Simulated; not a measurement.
# H4Se: single-point calculation

H4Se, SMILES [H][H].[SeH2], computed with RKS wB97M-V/def2-SVP.

The geometry is a complex of two molecules. The geometry comes from this level: PBE0-D4/def2-TZVP.

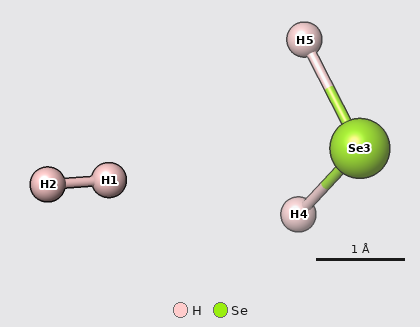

**Figure 1.** The structure as given in the input (ball-and-stick view, seen at a tilt; atoms are numbered from 1 in the order of the input). Bond lengths as drawn: H–H 0.75 Å and H–Se 1.47 Å.

## Input
```yaml
crystal:
  periodic: [false, false, false]
  atoms:
    - {symbol: H, position_ang: [-0.149363, 0.155553, -1.777686]}
    - {symbol: H, position_ang: [-0.124090, -0.056059, -2.494342]}
    - {symbol: Se, position_ang: [-0.107140, 0.619783, 1.477049]}
    - {symbol: H, position_ang: [-0.809313, -0.667940, 1.456097]}
    - {symbol: H, position_ang: [1.189906, -0.051238, 1.338782]}
basis:
  gaussian: {orbitals: def2-SVP}
hamiltonian: {xc: {name: wB97M-V}}
```

Launch command:
```bash
dft run in.yaml --threads 2 --pin off --events-out ev --progress --plain --max-ram 5222MiB
```

## What the program printed
```
Functional definition: wB97M-V
  name "wB97M-V"
  cite "Mardirossian & Head-Gordon, J. Chem. Phys. 144, 214110 (2016) doi:10.1063/1.4952647"
  cite "Becke, J. Chem. Phys. 107, 8554 (1997) doi:10.1063/1.475007"
  cite "Vydrov & Van Voorhis, J. Chem. Phys. 133, 244103 (2010) doi:10.1063/1.3521275"
  # Of w^i u^j: cxij and so on, Table III.
  parameter omega = 0.3/bohr
  parameter cx = 0.15
  parameter cx01 = 1.007
  parameter cx10 = 0.259
  parameter css00 = 0.443
  parameter css04 = -1.437
  parameter css10 = -4.535
  parameter css20 = -3.390
  parameter css43 = 4.278
  parameter cos00 = 1.000
  parameter cos10 = 1.358
  parameter cos20 = 2.924
  parameter cos21 = -8.812
  parameter cos60 = -1.390
  parameter cos61 = 9.142
  parameter b = 6.0
  parameter c = 0.01
  gx(w, u) = 1 - cx + cx01*u + cx10*w
  gss(w, u) = css00 + css04*u^4 + css10*w + css20*w^2 + css43*w^4*u^3
  gos(w, u) = cos00 + cos10*w + (cos20 + cos21*u)*w^2 + (cos60 + cos61*u)*w^6
  exchange = spin_sum(e_x_unif_sr(omega)*gx(b97_w, b97_u_x)) + cx*exact_x_sr(omega) + exact_x_lr(omega)
  correlation = spin_sum(e_c_pw_mod_same_spin*gss(b97_w, b97_u_same))
      + integral(e_c_pw_mod_opposite_spin*gos(b97_w_opposite, b97_u_opposite)) + vv10(b, c)
515 factors; integrals over basis functions are off by at most 1.1e-3 eV
131 factors; integrals over basis functions are off by at most 1.8e-5 eV
mean field evaluation 1: about -65401.3079 eV, gradient 8.4e0 eV
mean field evaluation 2: about -65401.5352 eV, gradient 3.0e0 eV
mean field evaluation 4: about -65401.5618 eV, gradient 5.9e-1 eV
mean field evaluation 8: about -65401.5829 eV, gradient 9.8e-3 eV
mean field -65401.58289234 eV, -2403.4638405085 hartree, gradient 9.3e-6 eV, S^2 0.000000; 0 other end points of the search recorded, 0 dependent functions left out
reference -65401.58292566 eV, -2403.4638417329 hartree; 19, 19 occupied and 33, 33 virtual orbitals, 515 factors
Total energy: -65401.58292566 eV, -2403.4638417329 hartree
```

## Summary

- outcome: converged
- total energy: −65401.5829 eV
- SCF solution under orbital rotations: stable
- hardware: 2 threads of Arm Neoverse V1, 23 GiB of memory available, shared host
- wall time: 2.1 s (CPU time 3.9 s)
- peak memory: 0.31 GiB
